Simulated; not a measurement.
# ZnO: electron bands

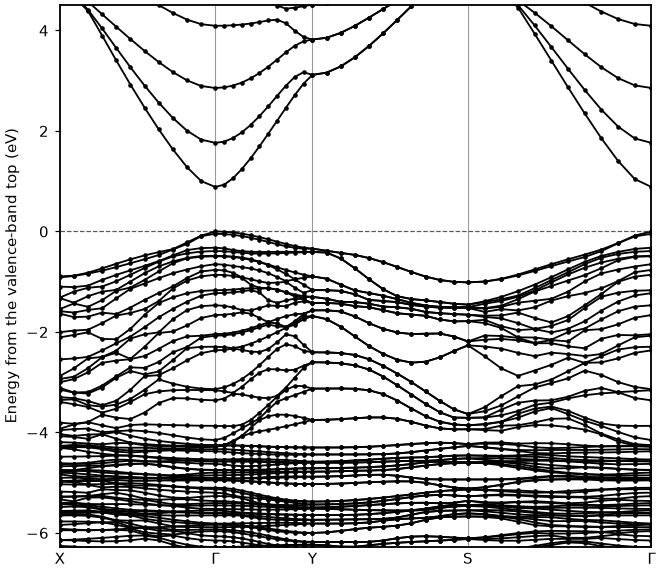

A slab with the composition ZnO, 9.6 Å thick, with a = 3.249 Å and b = 5.206 Å in the plane. The plot shows bands taken from a PBE calculation by the program (a plane-wave cutoff of 420 eV and 10 × 6 × 1 k-points). Dots are the computed points. Zero is the top of the valence band.

Both band edges lie at Γ on this path. The gap is 0.89 eV and direct on this path, to within 0.01 eV. PBE as a rule gives too small a gap, so the measured one is probably larger.

The run (SCF and bands, PBE, ZnO, 16 atoms, k-mesh 10×6×1, cutoff 420 eV) took 69 s on 4 threads of Arm Neoverse V2, shared host.
